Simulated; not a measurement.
# CrO$_{2}$: single-point calculation

The run: single-point calculation of CrO$_{2}$ (Cmcm, 6 atoms in the cell). Method and program: DFT PBE, scalar-relativistic, plane waves, PAW, spin-polarised.

The structure derives from a Materials Project entry. Figures and captions count atoms from 1; the log counts them from 0 in places.

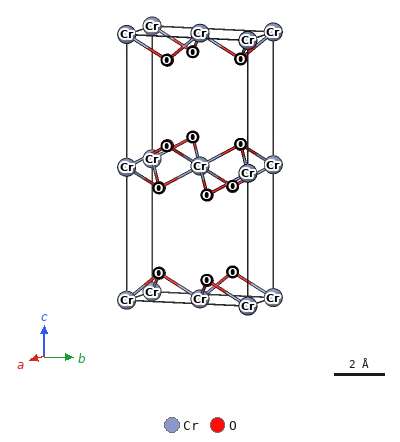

The structure (ball-and-stick view of the cell 2 times as large as that of the calculation, set on its symmetry axes, seen slightly off an axis). An atom can appear more than once, as a periodic image. Near neighbours in the periodic cell (some may lie outside the picture): Cr has 6 O at 1.93 to 2.00 Å; O has 3 Cr at 1.93 to 2.00 Å.

**Input file**
```yaml
crystal:
  lattice:
    - [1.43186, -2.613519, 0.0]
    - [1.43186, 2.613519, 0.0]
    - [0.0, 0.0, 10.788489]
  atoms:
    - { symbol: Cr, position: [0.0, 0.0, 0.5], spin: 3.0 }
    - { symbol: Cr, position: [0.0, 0.0, 0.0], spin: 3.0 }
    - { symbol: O, position: [0.664097, 0.335903, 0.589199] }
    - { symbol: O, position: [0.664097, 0.335903, 0.910801] }
    - { symbol: O, position: [0.335903, 0.664097, 0.410801] }
    - { symbol: O, position: [0.335903, 0.664097, 0.089199] }
basis:
  ecutwfc: 420
kpoints:
  mp_grid: { grid: [14, 14, 4] }
hamiltonian:
  xc: pbe
scf:
  occupations: { method: gaussian, width: 0.1 }
  lower_state_search: "off"
output:
  forces: true
  stress: true
  eigenvalues: true
  populations: true
magnetization:
  spin_polarized: true
```

Launch command:
```bash
dft run input.yaml --threads 1 --pin off --max-ram 2560MiB --backend cpu --events-out ev --progress --plain --runs-dir out
```

**The program's output**
```
Engine: dft, x86_64-unknown-linux-gnu
Pseudopotentials: kind: paw
Pseudopotential: Cr, paw, valence charge 14, recommended cutoff 420 eV (normal), Cr.paw
Pseudopotential: O, paw, valence charge 6, recommended cutoff 420 eV (normal), O.paw
Functional definition: PBE
  parameter kappa = 0.804
  parameter beta = 0.06672455060314922
  exchange = pbe_x(kappa = kappa, mu = beta*pi^2/3)
  correlation = pbe_c(beta = beta)
Crystal: 6 atoms, lattice volume = 80.745 Å³
Basis set: ecut = 420 eV, 1553 PW (Γ), exchange–correlation on 40×40×150 points (8 copies of the dense FFT grid, shifted against one another)
Bands: 35, of which v1, the nominal top of the filled ones, is band 26 counted from 1 (25 counted from 0)
Symmetry: 8 space group operations
Space group: Cmcm (ITA 63), of the structure as read, at distance tolerance 4.3e-5 Å
Magnetic group: BNS 63.457 (UNI 555), of the structure as read, at distance tolerance 4.3e-5 Å
k-points: 171 of 784
Non-local potential: Cr, projectors of the file, l = 0: 3, l = 1: 2, l = 2: 3, l = 3: 1
Non-local potential: O, projectors of the file, l = 0: 2, l = 1: 2, l = 2: 1
PAW form: soft (Blöchl's): semilocal exchange-correlation on the pseudo side does not see the compensation charge
PAW one-centre angular grid: Cr, 590 points (default); XC on 64 Gauss nodes
PAW one-centre angular grid: O, 110 points (default); XC on 64 Gauss nodes
Initial density: superposition of atomic densities (chi_scale 0.1, normalization cell, long waves kept (reshape's long-wave potential 0.23 eV rms))
Starting moments: Σ|m| = 6 μB on 2 of 6 sites
Initial wavefunctions: pseudopotential atomic-orbital guess
Functional: x = pbe(κ = 0.804, μ = 0.2195149727645171), c = pbe(β = 0.06672455060314922)
SCF iter   1: F=—  HF=-9025.448685 eV  |F-HF|=—  |Δ(HF+E_count)|=         —  Δρ=4.08e-2 (↑4.08e-2 ↓3.57e-2)  dr2=2.76e0  dr2_m=4.56e-1  M=4.000 μB ∫|m|=4.797 μB  β_m=0.30  ethr=3.10e-3  ⟨swp⟩=6.3  Hψ=48403  notcnv=0
preconditioner: auto → none  [metal: Δε(μ)=0.005 eV  Ē_g=10.172 eV  σ=0.100 eV  W_gap=0.03  n_scr=18 (ndim 8)  ℏωp=24.8 eV  f_vac=0.231  D(μ)=3.12/eV (n_scr^D=26)  sad-step TF]
SCF iter   2: F=—  HF=-9025.528253 eV  |F-HF|=—  |Δ(HF+E_count)|=   7.96e-2  Δρ=2.55e-2 (↑2.50e-2 ↓2.55e-2)  dr2=9.83e-1  dr2_m=2.71e-1  M=4.000 μB ∫|m|=4.944 μB  β_m=0.30  ethr=3.10e-3  ⟨swp⟩=2.0  Hψ=18098  notcnv=0  defer=338
Mixer restart at iter 2: flushing history
spin-set hold released at iteration 2 (the charge has settled, or the pull on large starting moments outlasts its swing): the magnetisation degrees of freedom join the quasi-Newton model from the next iteration; the mixer history was flushed
SCF iter   3: F=—  HF=-9025.523000 eV  |F-HF|=—  |Δ(HF+E_count)|=   5.25e-3  Δρ=2.10e-2 (↑2.10e-2 ↓1.66e-2)  dr2=3.72e-1  dr2_m=1.51e-1  M=4.000 μB ∫|m|=4.845 μB  β_m=0.50  ethr=1.89e-3  ⟨swp⟩=2.1  Hψ=18350  notcnv=0  defer=342
SCF iter   4: F=—  HF=-9025.899940 eV  |F-HF|=—  |Δ(HF+E_count)|=   3.77e-1  Δρ=2.68e-2 (↑2.68e-2 ↓2.29e-2)  dr2=1.88e0  dr2_m=2.22e-2  M=4.000 μB ∫|m|=4.925 μB  β_m=0.37  ethr=7.15e-4  ⟨swp⟩=2.5  Hψ=23084  notcnv=0  defer=342  recentre
SCF iter   5: F=—  HF=-9025.713326 eV  |F-HF|=—  |Δ(HF+E_count)|=   1.87e-1  Δρ=9.06e-3 (↑9.06e-3 ↓3.79e-3)  dr2=1.12e-1  dr2_m=1.39e-2  M=4.000 μB ∫|m|=4.721 μB  β_m=0.42  ethr=7.15e-4  ⟨swp⟩=2.9  Hψ=24170  notcnv=0  defer=346
SCF iter   6: F=—  HF=-9025.717577 eV  |F-HF|=—  |Δ(HF+E_count)|=   4.25e-3  Δρ=1.47e-3 (↑1.47e-3 ↓1.34e-3)  dr2=2.38e-4  dr2_m=1.31e-3  M=4.000 μB ∫|m|=4.694 μB  β_m=0.63  ethr=2.16e-4  ⟨swp⟩=2.2  Hψ=16724  notcnv=0  defer=346
SCF iter   7: F=—  HF=-9025.718720 eV  |F-HF|=—  |Δ(HF+E_count)|=   1.14e-3  Δρ=1.06e-3 (↑1.06e-3 ↓4.13e-4)  dr2=2.97e-4  dr2_m=3.58e-4  M=4.000 μB ∫|m|=4.657 μB  β_m=0.77  ethr=4.57e-7  ⟨swp⟩=3.0  Hψ=24721  notcnv=0  defer=346
SCF iter   8: F=—  HF=-9025.718874 eV  |F-HF|=—  |Δ(HF+E_count)|=   1.54e-4  Δρ=2.31e-4 (↑2.31e-4 ↓1.17e-4)  dr2=1.32e-5  dr2_m=2.07e-5  M=4.000 μB ∫|m|=4.636 μB  β_m=0.86  ethr=4.57e-7  ⟨swp⟩=2.4  Hψ=20118  notcnv=0  defer=346
SCF iter   9: F=—  HF=-9025.718881 eV  |F-HF|=—  |Δ(HF+E_count)|=   6.57e-6  Δρ=5.03e-5 (↑5.03e-5 ↓2.24e-5)  dr2=9.00e-7  dr2_m=6.51e-7  M=4.000 μB ∫|m|=4.631 μB  β_m=0.85  ethr=2.54e-8  ⟨swp⟩=2.7  Hψ=21449  notcnv=0  defer=346
SCF iter  10: F=—  HF=-9025.718881 eV  |F-HF|=—  |Δ(HF+E_count)|=   2.07e-8  Δρ=1.02e-5 (↑1.02e-5 ↓8.55e-6)  dr2=1.25e-7  dr2_m=3.21e-8  M=4.000 μB ∫|m|=4.631 μB  β_m=0.85  ethr=1.73e-9  ⟨swp⟩=2.5  Hψ=21815  notcnv=0  defer=346
iter 11 met the thresholds in force, and the SCF goes on: an eigenvalue changes by 0.56 meV, over its tolerance of 0.50 meV (output.eigenvalues, Limitations)
SCF iter  11: F=-9025.718881 eV  HF=-9025.718881 eV  |F-HF|=1.63e-8  |Δ(HF+E_count)|=   1.73e-8  Δρ=4.98e-6 (↑4.98e-6 ↓2.47e-6)  dr2=2.10e-8  dr2_m=4.74e-9  M=4.000 μB ∫|m|=4.631 μB  β_m=0.84  ethr=1.92e-10  ⟨swp⟩=11.2  Hψ=47692  notcnv=0
SCF iter  12: F=-9025.718881 eV  HF=-9025.718881 eV  |F-HF|=4.28e-9  |Δ(HF+E_count)|=  8.37e-10  Δρ=2.04e-6 (↑2.04e-6 ↓8.61e-7)  dr2=4.37e-9  dr2_m=4.99e-10  M=4.000 μB ∫|m|=4.631 μB  ethr=4.05e-11  ⟨swp⟩=2.0  Hψ=38689  notcnv=0
SCF 1 converged in 12 iterations: F = -9025.718881 eV  dr2 = 4.37e-9
  greatest PAW one-centre occupation: 1.000 electrons in one spin orbital (limit 2), on the Cr atom at site 1 (counted from 0), in its partial waves of l = 0
```

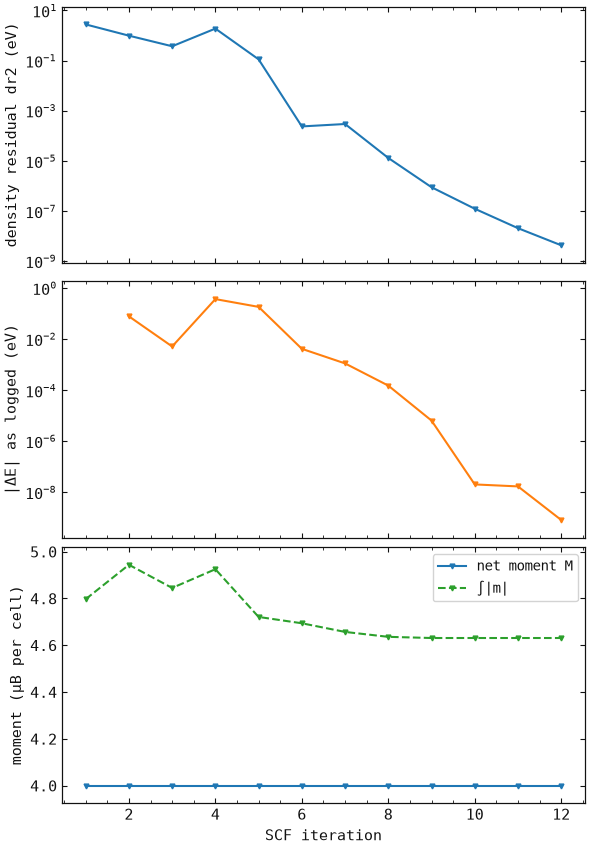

Convergence of the self-consistent field: density residual dr2, size of the energy change and magnetic moment against the SCF iteration. The residual comes down, with one marked jump up, by a factor of about 5, at step 4. The net moment stays at 4.0 μB per cell.

```
SCF converged after 12 iterations
an eigenvalue changed by more than its tolerance at an iteration that met the thresholds in force, so the SCF went on 1 time: the last check found none over its tolerance
Magnetization: 4.0000 μB (28.0000 up, 24.0000 down)
Absolute magnetization: 4.6309 μB (∫|ρ↑−ρ↓|, with the PAW one-centre terms)
Spin contamination: 0.1084 ħ² per cell (⟨S²⟩ above its minimum at these occupations)
Per-site moments (μB) at R_I (Å): [(1.7693075471927024, 0.7947460535883076), (1.7693075471926998, 0.7947460535883076), (-0.06904121678218209, 0.7947460535883079), (-0.06904121678218202, 0.7947460535883076), (-0.06904121678218197, 0.7947460535883076), (-0.0690412167821822, 0.7947460535883077)]
Free energy (F): -9025.718881 eV
Harris-Foulkes:  -9025.718881 eV  (|F-HF|=4.28e-9)
Internal energy: -9025.702748 eV  (E = F + TS)
E sigma→0 (E₀):  -9025.710814 eV
Entropy (-TS):   -0.016133 eV (-2.689 meV/atom)
Fermi energy:    5.365442 eV
--- Per-component energies (eV) ---
  E_band       = -768.809326
  E_kinetic    = 1370.080358
  E_local      = -7420.723114  (includes V_loc(G=0)·N_el)
  E_nonlocal   = 345.666362
  E_hartree    = 3136.365465
  E_xc         = -569.935998
  E_vxc        = -726.697745  (∫ρ·V_xc dr)
  E_paw        = -3015.853861  (= ΣΔE_a)
  E_vpaw       = -609.871734  (= ΣTr[D̂ρ^β])
  E_aug_tail   = 0.010504  (compensation charges beyond the density's cutoff)
  E_ewald      = -2871.312464
  E_smearing   = -0.016133  (= −TS)
  E_closure    = 0.000000  (closes the sum)
  Σ components = -9025.718881   (vs F -9025.718881, Δ=0.00e0)
--- Forces (eV/Å), atoms counted from 1 ---
  atom   1  Cr    -0.00000000     0.00000000     0.00000000
  atom   2  Cr    -0.00000000    -0.00000000     0.00000000
  atom   3  O     -0.00000000    -0.15065719    -0.58215056
  atom   4  O     -0.00000000    -0.15065719     0.58215056
  atom   5  O     -0.00000000     0.15065719     0.58215056
  atom   6  O     -0.00000000     0.15065719    -0.58215056
  max |Σ_I F_I| component: 1.11e-16 eV/Å
--- Stress (GPa, compression-positive) ---
       -4.455459       0.000000       0.000000
        0.000000     -11.349222       0.000000
        0.000000       0.000000      -4.274255
  P = ⅓ Tr σ = -6.6930 GPa (-66.930 kbar)
--- Band table (eV; the first three rows and the last of 342) ---
  k-point 0 ↑: bands = ["-67.9927", "-67.9927", "-39.3031", "-39.3031", "-39.2193", "-39.2193", "-39.1846", "-39.1846", "-13.7789", "-13.7566", "-11.8961", "-11.8583", "-0.2149", "-0.0967", "-0.0926", "0.0389", "0.0778", "0.0814", "3.2434", "3.7081", "3.7726", "3.8553", "3.9384", "3.9507", "4.0890", "4.0913", "4.1495", "4.1504", "5.9584", "6.0812", "8.7143", "8.7292", "8.9909", "9.0021", "11.5304"]
  k-point 1 ↑: bands = ["-67.9927", "-67.9927", "-39.3031", "-39.3031", "-39.2193", "-39.2193", "-39.1846", "-39.1846", "-13.7756", "-13.7599", "-11.8906", "-11.8638", "-0.1809", "-0.0959", "-0.0932", "-0.0016", "0.0783", "0.0808", "3.3192", "3.6599", "3.7765", "3.8216", "3.9398", "3.9488", "4.0895", "4.0910", "4.1497", "4.1503", "5.9801", "6.0664", "8.7169", "8.7273", "8.9925", "9.0004", "11.6703"]
  k-point 2 ↑: bands = ["-67.9927", "-67.9927", "-39.3031", "-39.3031", "-39.2193", "-39.2193", "-39.1846", "-39.1846", "-13.7678", "-13.7678", "-11.8771", "-11.8771", "-0.0980", "-0.0980", "-0.0912", "-0.0912", "0.0796", "0.0796", "3.4978", "3.4978", "3.7893", "3.7893", "3.9442", "3.9442", "4.0904", "4.0904", "4.1500", "4.1500", "6.0265", "6.0265", "8.7221", "8.7221", "8.9964", "8.9964", "12.0622"]
  k-point 170 ↓: bands = ["-65.6863", "-65.6863", "-37.1883", "-37.1883", "-37.1089", "-37.1089", "-36.9122", "-36.9122", "-12.5887", "-12.5887", "-12.3515", "-12.3515", "-0.6030", "-0.6030", "0.9034", "0.9034", "1.2451", "1.2451", "2.2897", "2.2897", "2.7428", "2.7428", "3.1858", "3.1858", "6.6451", "6.6451", "7.3821", "7.3821", "7.4938", "7.4938", "8.9731", "8.9731", "9.7533", "9.7533", "16.3525"]
--- Löwdin populations: 6 sites ---
  site symbol       q [e]    m [muB]
     0     Cr     12.6911     2.1124
     1     Cr     12.6911     2.1124
     2      O      6.5866    -0.0761
     3      O      6.5866    -0.0761
     4      O      6.5866    -0.0761
     5      O      6.5866    -0.0761
  spilling = 0.005217 (of n_electrons = 52.000000)
```

**File populations.tsv**
```
# site	symbol	l	j	q_up	q_dn
# orbitals = lowdin
# n_electrons = 52.000000
# spilling = 0.005217
0	Cr	0_3S	-	0.995482	0.995480
0	Cr	0_4S	-	0.197263	0.172443
0	Cr	1_3P	-	2.995134	2.995854
0	Cr	2_3D	-	3.213887	1.125582
1	Cr	0_3S	-	0.995482	0.995480
1	Cr	0_4S	-	0.197263	0.172443
1	Cr	1_3P	-	2.995134	2.995854
1	Cr	2_3D	-	3.213887	1.125582
2	O	0_2S	-	0.904619	0.899614
2	O	1_2P	-	2.350622	2.431767
3	O	0_2S	-	0.904619	0.899614
3	O	1_2P	-	2.350622	2.431767
4	O	0_2S	-	0.904619	0.899614
4	O	1_2P	-	2.350622	2.431767
5	O	0_2S	-	0.904619	0.899614
5	O	1_2P	-	2.350622	2.431767
```

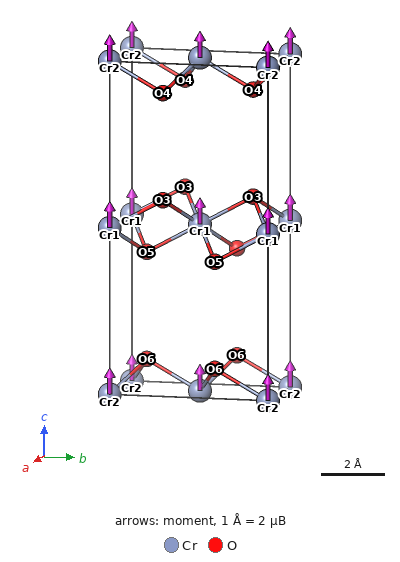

Magnetic moments of the sites as pink arrows (ball-and-stick view of the cell 2 times as large as that of the calculation, set on its symmetry axes, seen slightly off an axis; atoms are numbered from 1 in the order of the input); small moments hardly show. The run is collinear, so the axis drawn is arbitrary. Site moments: Cr1, Cr2 (1.77 μB); all 4 O atoms (−0.07 μB). They are counted near the atoms and needn't add up to the moment of the cell.

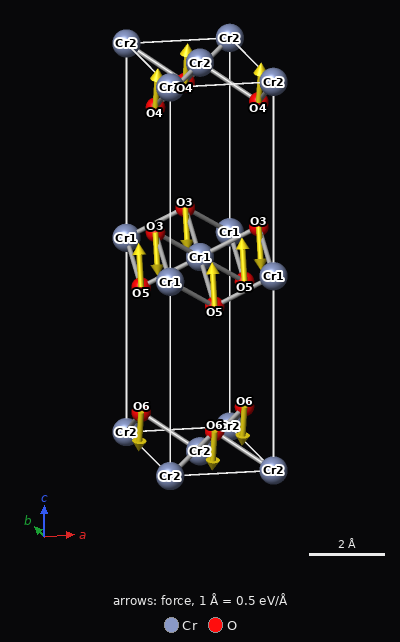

Forces on the atoms as yellow arrows (ball-and-stick view of the cell 2 times as large as that of the calculation, set on its symmetry axes, seen slightly off an axis; atoms are numbered from 1 in the order of the input). The largest act on all 4 O atoms (0.60 eV/Å). The geometry is not a stationary point of this energy.

**Results in brief**

| quantity | value |
| --- | --- |
| outcome | converged |
| space group (tolerance 0.01 Å) | Cmcm (63) |
| electrons treated | 52 |
| free energy | −9025.7189 eV |
| Fermi energy | 5.365 eV |
| gap on the k-point mesh | none (metallic) |
| net moment of the cell | 4.00 μB |
| integrated absolute moment | 4.63 μB |
| pressure | −6.69 GPa |
| largest force (length of the vector) | 0.601 eV/Å |
| hardware | 1 thread of AMD EPYC (Zen 5), 16 GiB of memory available, shared host |
| wall time | 23 s |
| peak memory | 0.85 GiB |
